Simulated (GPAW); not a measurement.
**F K-edge XANES of BaF2 (Frankdicksonite, Fm-3m)**

What does one-electron theory with a core hole give for the F K edge of BaF2 (Frankdicksonite, Fm-3m)?

Calculated with GPAW 26.7.0; X-ray absorption from dipole matrix elements to empty bands, plane-wave PAW LDA.

**1. The starting structure**

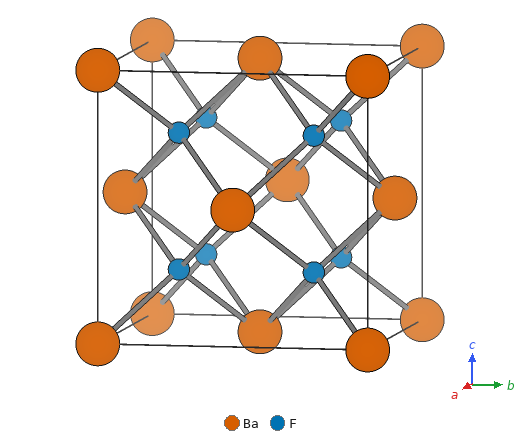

The starting structure, seen slightly off an axis (barium orange, fluorine blue). This picture shows the conventional cell, with its axes. Some periodic images of atoms are drawn too.

As a file:

```cif
data_structure
_symmetry_space_group_name_H-M 'P 1'
_symmetry_Int_Tables_number 1
_cell_length_a 4.3841
_cell_length_b 4.3841
_cell_length_c 4.3841
_cell_angle_alpha 60.000
_cell_angle_beta 60.000
_cell_angle_gamma 60.000
_cell_volume 59.58
loop_
_atom_site_label
_atom_site_type_symbol
_atom_site_fract_x
_atom_site_fract_y
_atom_site_fract_z
_atom_site_occupancy
Ba1 Ba 0.00000 0.00000 0.00000 1
F2 F 0.75000 0.75000 0.75000 1
F3 F 0.25000 0.25000 0.25000 1
```

**2. The field without a hole**

The ground state comes first: it tells whether the system has a gap, which decides how the excited electron is treated.

scf.py reads:

```python
import numpy as np
from ase import Atoms
from ase.parallel import parprint, paropen
from gpaw import GPAW, PW, FermiDirac, Mixer, MixerDif, setup_paths
from gpaw.test import gen
setup_paths.insert(0, '.')
gen('F', name='nch1s', xcname='LDA', corehole=(1, 0, 0), write_xml=True)
from gpaw.mpi import world
world.barrier()

atoms = Atoms('BaF2',
    cell=[[0, 3.10005, 3.10005],
     [3.10005, 0, 3.10005],
     [3.10005, 3.10005, 0]],
    scaled_positions=[[0, 0, 0],
     [0.75, 0.75, 0.75],
     [0.25, 0.25, 0.25]],
    pbc=True)
atoms.calc = calc = GPAW(legacy_gpaw=True, mode=PW(500, force_complex_dtype=True), xc='LDA', setups={1: 'nch1s'},
    kpts={'size': (7, 7, 7), 'gamma': True}, occupations=FermiDirac(0.05),
    charge=0, mixer=Mixer(0.1, 5, 50), maxiter=150,
    convergence={'density': 0.0001, 'eigenstates': 1e-6}, txt='scf.txt')
energy = atoms.get_potential_energy() + calc.get_reference_energy()
ef = calc.get_fermi_level()
out = dict(energy=energy, fermi=ef, forces=atoms.get_forces().tolist())
parprint(f'all-electron energy {energy:.4f} eV, Fermi level {ef:.4f} eV')
ev = np.array([[calc.get_eigenvalues(k, s) for k in range(len(calc.get_ibz_k_points()))] for s in range(calc.get_number_of_spins())])
out['homo'], out['lumo'], out['counts'] = ev[ev < ef].max(), ev[ev > ef].min(), sorted(set((ev < ef).sum((0, 2)).tolist()))
out['filled'] = (ev[:, 0] < ef).sum(1).tolist()
import json
with paropen('out.json', 'w') as f:
    json.dump(out, f)
```

On the command line:

```console
$ OMP_NUM_THREADS=1 mpirun -n 4 gpaw python scf.py
```

Numbers of over 12 decimals in the logs are rounded to 6 here.

The log of the run:

```text
Input parameters:
  convergence: {density: 0.0001,
                eigenstates: 1e-06}
  kpts: {gamma: True,
         size: (7, 7, 7)}
  maxiter: 150
  mixer: {backend: pulay,
          beta: 0.1,
          method: separate,
          nmaxold: 5,
          weight: 50}
  mode: {ecut: 500.0,
         force_complex_dtype: True,
         name: pw}
  occupations: {fixmagmom: False,
                name: fermi-dirac,
                width: 0.05}
  setups: {1: nch1s}

Initialize ...

[... PAW data sets ...]

Reference energy: -226505.691134  # eV

Spin-paired calculation

[... convergence settings ...]
Symmetries present (total): 24
  [... symmetry matrices ...]

343 k-points: 7 x 7 x 7 Monkhorst-Pack grid
20 k-points in the irreducible part of the Brillouin zone
       k-points in crystal coordinates                weights
   0:     0.00000000    0.00000000    0.00000000          1/343
   1:     0.14285714    0.14285714    0.00000000          6/343
   2:     0.14285714    0.14285714    0.14285714          8/343
   3:     0.28571429    0.14285714    0.14285714         12/343
   4:     0.28571429    0.28571429    0.00000000          6/343
   5:     0.28571429    0.28571429    0.14285714         24/343
   6:     0.28571429    0.28571429    0.28571429          8/343
   7:     0.42857143   -0.28571429   -0.28571429         12/343
   8:     0.42857143    0.28571429   -0.42857143         48/343
   9:     0.42857143    0.28571429   -0.28571429         24/343
          ...
  19:     0.42857143    0.42857143    0.42857143          8/343

Wave functions: Plane wave expansion
  Cutoff energy: 500.000 eV
  Number of coefficients (min, max): 1459, 1532
  Pulay-stress correction: 0.000000 eV/Ang^3 (de/decut=0.000000)
  Using FFTW library
  Wavefunction extrapolation:
    Improved wavefunction reuse through dual PAW basis

Occupation numbers: Fermi-Dirac:
  width: 0.0500  # eV

Eigensolver
   Davidson(niter=2)

Densities:
  Coarse grid: 24*24*24 grid
  Fine grid: 48*48*48 grid
  Total Charge: 0.000000

Density mixing:
  Method: separate
  Backend: pulay
  Linear mixing parameter: 0.1
  old densities: 5
  Width of damping distribution: 1.1
  Damping of long wavelength oscillations: 50

[... Hamiltonian set-up ...]
Number of atoms: 3
Number of atomic orbitals: 13
Number of bands in calculation: 13
Number of valence electrons: 24
Bands to converge: occupied

... initialized

Initializing position-dependent things.

Density initialized from atomic densities
Creating initial wave functions:
  13 bands from LCAO basis set

                     F

            F

       Ba

Atomic positions and initial magnetic moments

Positions:
   0 Ba     0.000000    0.000000    0.000000    ( 0.0000,  0.0000,  0.0000)
   1 F      4.650075    4.650075    4.650075    ( 0.0000,  0.0000,  0.0000)
   2 F      1.550025    1.550025    1.550025    ( 0.0000,  0.0000,  0.0000)

Unit cell:
           periodic     x           y           z      points  spacing
  1. axis:    yes    0.000000    3.100050    3.100050    24     0.1492
  2. axis:    yes    3.100050    0.000000    3.100050    24     0.1492
  3. axis:    yes    3.100050    3.100050    0.000000    24     0.1492

  Lengths:   4.384133   4.384133   4.384133
  Angles:   60.000000  60.000000  60.000000

Effective grid spacing dv^(1/3) = 0.1627

iter:   1   -19.186172
iter:   2   -18.749489   -0.84  -1.14
iter:   3   -18.333563   -0.49  -1.24
iter:   4   -18.388800   -0.97  -1.43
iter:   5   -18.311229   -1.24  -1.73
iter:   6   -18.309676   -3.53  -2.49
iter:   7   -18.313988c  -2.46  -2.69
iter:   8   -18.310292c  -2.33  -2.40
iter:   9   -18.310448c  -3.56  -2.75
iter:  10   -18.310335c  -4.81  -2.68
iter:  11   -18.309589c  -4.35  -2.68
iter:  12   -18.309452c  -4.96  -2.82
iter:  13   -18.309209c  -4.61  -2.87
iter:  14   -18.308719c  -3.48  -2.95
iter:  15   -18.308738c  -5.02  -3.93
iter:  16   -18.308737c  -5.30  -3.93
iter:  17   -18.308781c  -4.46  -4.25c
iter:  18   -18.308742c  -4.60  -3.52
iter:  19   -18.308742c  -6.04c -4.08c

Converged after 19 iterations.

Dipole moment: (0.000000, 0.000000, 0.000000) |e|*Ang

Energy contributions relative to reference atoms: (reference = -226505.691134)

Kinetic:        +15.077353
Potential:      -14.904583
External:        +0.000000
XC:             -18.878989
Entropy (-ST):   +0.000000
Local:           +0.397477
SIC:             +0.000000
--------------------------
Free energy:    -18.308742
Extrapolated:   -18.308742

Showing only first 2 kpts
 Kpt  Band  Eigenvalues  Occupancy
  0    10      1.32862    2.00000
  0    11      1.32862    2.00000
  0    12      7.82275    0.00000

  1    10      1.35616    2.00000
  1    11      1.35616    2.00000
  1    12      8.42808    0.00000

Fermi level: 3.48156

Gap: 6.427 eV
Transition (v -> c):
  (s=0, k=11, n=11, [0.43, 0.29, 0.14]) -> (s=0, k=0, n=12, [0.00, 0.00, 0.00])
Direct/indirect transitions are different
Direct gap: 6.494 eV
Transition at: (s=0, k=0, n=11, [0.00, 0.00, 0.00])

Forces in eV/Ang:
  0 Ba   -0.00000   -0.00000   -0.00000
  1 F     0.00000   -0.00000   -0.00000
  2 F     0.00000   -0.00000   -0.00000
Scalar-relativistic atomic LDA calculation for F (Fluorine, Z=9)
Core hole in 1s state (1s occupation: 2.0)
300 radial gridpoints.
|------------------------------------------------|
|------------------------------------------------|
[... the atom generator's iteration count ...]

Energy contributions:
-------------------------
Kinetic:      +98.924702
XC:            -9.628727
Potential:   -188.480882
-------------------------
Total:        -99.184907

state      eigenvalue         ekin         rmax
-----------------------------------------------
1s^2.0 :   -24.213779    36.855229        0.115
2s^2.0 :    -1.089490     4.159703        0.767
2p^5.0 :    -0.415007     3.378968        0.703
-----------------------------------------------
(units: Bohr and Hartree)

Generating PAW setup
Kinetic energy of the core from tauc = 73.784289
Cutoffs:
rc(s)=1.200
rc(p)=1.200
rc(d)=1.200
rc(vbar)=1.080
rc(comp)=1.200
rc(nct)=1.200

Kinetic energy of the core states: 73.710458
Charge: 0.0
Core electrons: 2.0
Valence electrons: 7.0
Pseudo-core charge: 0.000387
Shape function alpha=6.944
Pseudo-electron charge 6.013308
state    eigenvalue         norm
--------------------------------
2s(2) :    -1.089490     1.062936
*s    :    -0.089490
2p(5) :    -0.415007     0.777410
*p    :     0.584993
*d    :     0.000000
--------------------------------

Diagonalizing with gridspacing h=0.050

state   all-electron     PAW
-------------------------------
2s:      -1.089490    -1.091166
2p:      -0.415007    -0.417133
*d:                    0.051257
*f:                    0.077758
-------------------------------
all-electron energy -226523.9999 eV, Fermi level 3.4816 eV
```

Run time: 6.3 s. Hardware: 4 MPI ranks of Arm Neoverse V1, shared host; peak memory 0.17 GiB.

The mesh shows a gap of 6.43 eV, so the hole is first treated in a charged cell, without the excited electron.

**3. Spectrum without a core hole, F atom 2**

This cheap baseline ignores the attraction of the hole: it shows the absorber's empty states as they are in the ground state. The data set with a hole of occupation 0 only carries the core orbital.

The absorber has 4 Ba at 2.68 Å (tetrahedral, site symmetry -43m).

xas.py reads:

```python
import numpy as np
from ase import Atoms
from ase.parallel import parprint, paropen
from gpaw import GPAW, PW, FermiDirac, Mixer, MixerDif, setup_paths
from gpaw.test import gen
setup_paths.insert(0, '.')
gen('F', name='nch1s', xcname='LDA', corehole=(1, 0, 0), write_xml=True)
from gpaw.mpi import world
world.barrier()

atoms = Atoms('BaF2',
    cell=[[0, 3.10005, 3.10005],
     [3.10005, 0, 3.10005],
     [3.10005, 3.10005, 0]],
    scaled_positions=[[0, 0, 0],
     [0.75, 0.75, 0.75],
     [0.25, 0.25, 0.25]],
    pbc=True)
atoms.calc = calc = GPAW(legacy_gpaw=True, mode=PW(500, force_complex_dtype=True), xc='LDA', setups={1: 'nch1s'},
    kpts={'size': (7, 7, 7), 'gamma': True}, occupations=FermiDirac(0.02),
    charge=0, mixer=Mixer(0.1, 5, 50), maxiter=150,
    convergence={'density': 0.0001, 'eigenstates': 1e-6}, txt='scf.txt')
energy = atoms.get_potential_energy() + calc.get_reference_energy()
ef = calc.get_fermi_level()
out = dict(energy=energy, fermi=ef, forces=atoms.get_forces().tolist())
parprint(f'all-electron energy {energy:.4f} eV, Fermi level {ef:.4f} eV')
ev = np.array([[calc.get_eigenvalues(k, s) for k in range(len(calc.get_ibz_k_points()))] for s in range(calc.get_number_of_spins())])
out['homo'], out['lumo'], out['counts'] = ev[ev < ef].max(), ev[ev > ef].min(), sorted(set((ev < ef).sum((0, 2)).tolist()))
out['filled'] = (ev[:, 0] < ef).sum(1).tolist()

from ase.units import Ha
from gpaw.xas import dipole_matrix_elements
nb = int(calc.get_number_of_electrons() / 2) + 39
top = nb
nscf = calc.fixed_density(kpts={'size': (6, 6, 6), 'gamma': True},
    convergence={'eigenstates': 1.0}, txt='nscf.txt')
nscf.diagonalize_full_hamiltonian(nbands=nb)
cell = atoms.cell.array
ops = [cell.T @ U.T @ np.linalg.inv(cell.T) for U in nscf.wfs.kd.symmetry.op_scc]
filled = [12]  # bands filled in the ground state, by spin
E = np.arange(-25, 34, 0.1)
fwhm = np.interp(E, [4, 25], [0.9, 3.5])
Y, X, zero, highest = 0, 0, 1e9, 1e9
for spin in range(nscf.get_number_of_spins()):
    wfs = nscf.wfs
    mine = wfs.bd.get_slice()  # this rank's bands
    A = dipole_matrix_elements(wfs.setups[1])
    eps = np.zeros((wfs.kd.nibzkpts, nb))
    d = np.zeros((3, A.shape[1], wfs.kd.nibzkpts, nb), complex)
    for kpt in wfs.kpt_u:
        if kpt.s == spin and 1 in kpt.P_ani:
            eps[kpt.k, mine] = kpt.eps_n * Ha
            d[:, :, kpt.k, mine] = (kpt.weight * wfs.nspins / 2) ** 0.5 * np.inner(A, kpt.P_ani[1])
    world.sum(eps)
    world.sum(d)
    T = np.einsum('amkn,bmkn->abkn', d, d.conj()).real
    T = sum(np.einsum('ai,ijkn,bj->abkn', R, T, R) for R in ops) / len(ops)
    empty = np.ones_like(eps, bool) & (np.arange(nb) >= filled[spin])
    zero, highest = min(zero, eps[empty].min()), min(highest, eps[:, top - 1].min())
    lines = [(eps, T, empty)] if spin == 0 else lines + [(eps, T, empty)]
for eps, T, empty in lines:
    f = np.einsum('aakn->akn', T).reshape(3, -1)
    x = eps.ravel() - zero
    w = np.interp(x, E, fwhm) / 2.35482
    g = np.exp(-0.5 * ((E[:, None] - x) / w) ** 2) / (w * (2 * np.pi) ** 0.5)
    Y = Y + (f * empty.ravel()) @ g.T
    X = X + (f * ~empty.ravel()) @ g.T
out.update(E=E.round(2).tolist(), xas=Y.tolist(), xes=X.tolist(), zero=zero, valid=highest - zero, nk=len(eps), nb=nb)
for i in range(0, len(E), 10):
    parprint(f'{E[i]:7.2f}', *(f'{v:10.3e}' for v in Y[:, i]))
import json
with paropen('out.json', 'w') as f:
    json.dump(out, f)
```

On the command line:

```console
$ OMP_NUM_THREADS=1 mpirun -n 4 gpaw python xas.py
```

The log of the run:

```text
Input parameters:
  convergence: {density: 0.0001,
                eigenstates: 1e-06}
  kpts: {gamma: True,
         size: (7, 7, 7)}
  maxiter: 150
  mixer: {backend: pulay,
          beta: 0.1,
          method: separate,
          nmaxold: 5,
          weight: 50}
  mode: {ecut: 500.0,
         force_complex_dtype: True,
         name: pw}
  occupations: {fixmagmom: False,
                name: fermi-dirac,
[...]
*p    :     0.584993
*d    :     0.000000
--------------------------------

Diagonalizing with gridspacing h=0.050

state   all-electron     PAW
-------------------------------
2s:      -1.089490    -1.091166
2p:      -0.415007    -0.417133
*d:                    0.051257
*f:                    0.077758
-------------------------------
all-electron energy -226523.9999 eV, Fermi level 3.4816 eV
[...]
32.00  4.988e-05  4.988e-05  4.988e-05
  33.00  3.951e-05  3.951e-05  3.951e-05
[key lines of the parts left out:]
Converged after 19 iterations.
Dipole moment: (0.000000, 0.000000, 0.000000) |e|*Ang
Free energy:    -18.308742
Fermi level: 3.48156
```

Run time: 42 s. Hardware: 4 MPI ranks; peak memory 0.4 GiB.

The F K spectrum, F atom 2, no core hole (energy from the lowest empty level; intensity scaled to a mean of 1 over the first 20 eV):

| E (eV) | intensity |
| --- | --- |
| -2.0 | 0.00 |
| -0.5 | 0.00 |
| 1.0 | 1.29 |
| 2.5 | 0.75 |
| 4.0 | 1.12 |
| 5.5 | 2.49 |
| 7.0 | 0.99 |
| 8.5 | 0.90 |
| 10.0 | 0.79 |
| 11.5 | 0.75 |
| 13.0 | 0.64 |
| 14.5 | 0.94 |
| 16.0 | 0.85 |
| 17.5 | 0.88 |
| 19.0 | 1.21 |
| 20.5 | 0.77 |
| 22.0 | 0.46 |
| 23.5 | 0.69 |
| 25.0 | 0.95 |
| 26.5 | 0.90 |
| 28.0 | 0.83 |
| 29.5 | 1.03 |
| 31.0 | 1.18 |

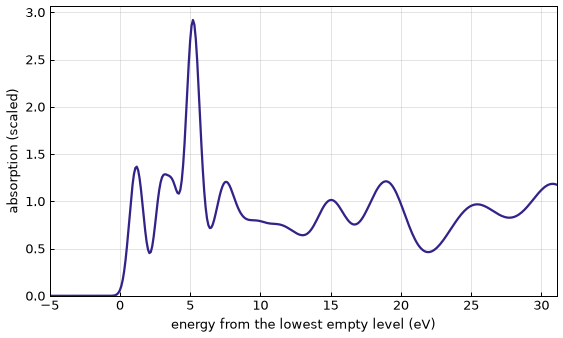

The F K edge, F atom 2, no core hole: main maxima at 1.2, 3.2 and 5.2 eV.

Main maxima below 24 eV (height): 1.2 eV (1.37), 3.2 eV (1.29), 5.2 eV (2.92), 7.6 eV (1.21), 15.0 eV (1.01) and 18.9 eV (1.21). A K edge sees empty p states on the absorber.

The same matrix elements for filled bands give the F K emission of F atom 2 (ground-state approximation; energy from the lowest empty level, largest value 1):

| E (eV) | emission |
| --- | --- |
| -24.0 | 0.00 |
| -22.5 | 0.00 |
| -21.0 | 0.00 |
| -19.5 | 0.00 |
| -18.0 | 0.00 |
| -16.5 | 0.00 |
| -15.0 | 0.01 |
| -13.5 | 0.00 |
| -12.0 | 0.00 |
| -10.5 | 0.00 |
| -9.0 | 0.00 |
| -7.5 | 0.68 |
| -6.0 | 0.23 |
| -4.5 | 0.00 |
| -3.0 | 0.00 |
| -1.5 | 0.00 |
| 0.0 | 0.00 |
| 1.5 | 0.00 |
| 3.0 | 0.00 |

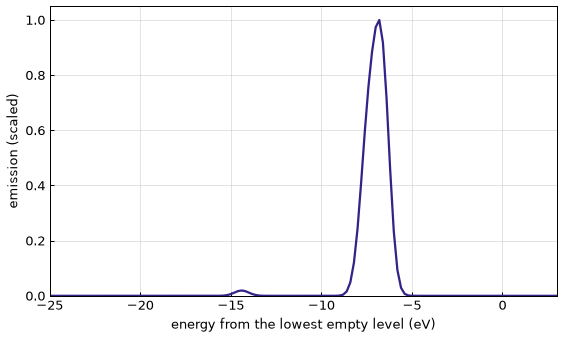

X-ray emission from the filled bands.

Emission maxima: -6.8 eV (1.00).

**4. Reference energy of the supercell**

The photon energy needs a difference of total energies, so the cell and mesh of the coming hole run are first run without a hole.

scf.py, as its differences from that of step 2:

```diff
@@ -10,12 +10,21 @@
 
-atoms = Atoms('BaF2',
-    cell=[[0, 3.10005, 3.10005],
-     [3.10005, 0, 3.10005],
-     [3.10005, 3.10005, 0]],
+atoms = Atoms('Ba4F8',
+    cell=[[0, -6.2001, 0],
+     [-6.2001, 0, 0],
+     [0, 0, -6.2001]],
     scaled_positions=[[0, 0, 0],
+     [0.5, 0, 0.5],
+     [0, 0.5, 0.5],
+     [0.5, 0.5, 0],
+     [0.25, 0.25, 0.25],
+     [0.75, 0.25, 0.75],
+     [0.25, 0.75, 0.75],
+     [0.75, 0.75, 0.25],
      [0.75, 0.75, 0.75],
-     [0.25, 0.25, 0.25]],
+     [0.25, 0.75, 0.25],
+     [0.75, 0.25, 0.25],
+     [0.25, 0.25, 0.75]],
     pbc=True)
-atoms.calc = calc = GPAW(legacy_gpaw=True, mode=PW(500, force_complex_dtype=True), xc='LDA', setups={1: 'nch1s'},
-    kpts={'size': (7, 7, 7), 'gamma': True}, occupations=FermiDirac(0.05),
+atoms.calc = calc = GPAW(legacy_gpaw=True, mode=PW(500, force_complex_dtype=True), xc='LDA', setups={4: 'nch1s'},
+    kpts={'size': (3, 3, 3), 'gamma': True}, occupations=FermiDirac(0.02),
     charge=0, mixer=Mixer(0.1, 5, 50), maxiter=150,
```

On the command line:

```console
$ OMP_NUM_THREADS=1 mpirun -n 4 gpaw python scf.py
```

The log of the run:

```text
Input parameters:
  convergence: {density: 0.0001,
                eigenstates: 1e-06}
  kpts: {gamma: True,
         size: (3, 3, 3)}
  maxiter: 150
  mixer: {backend: pulay,
          beta: 0.1,
          method: separate,
          nmaxold: 5,
          weight: 50}
  mode: {ecut: 500.0,
         force_complex_dtype: True,
         name: pw}
  occupations: {fixmagmom: False,
                name: fermi-dirac,
[...]
2s(2) :    -1.089490     1.062936
*s    :    -0.089490
2p(5) :    -0.415007     0.777410
*p    :     0.584993
*d    :     0.000000
--------------------------------

Diagonalizing with gridspacing h=0.050

state   all-electron     PAW
-------------------------------
2s:      -1.089490    -1.091166
2p:      -0.415007    -0.417133
*d:                    0.051257
*f:                    0.077758
-------------------------------
all-electron energy -906096.0030 eV, Fermi level 3.4770 eV
[key lines of the parts left out:]
Converged after 21 iterations.
Dipole moment: (0.000000, 0.000000, 0.000000) |e|*Ang
Free energy:    -73.238435
Fermi level: 3.47704
```

The job ended after 17 s (4 MPI ranks; peak memory 0.22 GiB; 68 s of CPU time).

Reference energy: -906096.003 eV with the cores included.

[end of part 1 of 2]

[Banner, clock and machine lines of the logs are left out without a mark of their own.]

[Logs are printed without paths, hosts, clocks, repeated set-up lines and the standing remarks that a program may print on its own settings, such as how far it seeks lower states.]

[Hosts, paths, dates, database ids (printed as entryN), source tags and the programs' standing remarks are cut or masked in the printed files.]

[Lists of maxima count a maximum above −3 eV only where it reaches 4 % of the highest in the window and stands out from its surroundings by 2 % of it (1.5 % where it reaches 55 %); shoulders and weaker maxima are passed over, and of the rest the first, up to two pre-edge ones and the few strongest are named.]

[This study's Quantum ESPRESSO runs used version 7.5.]
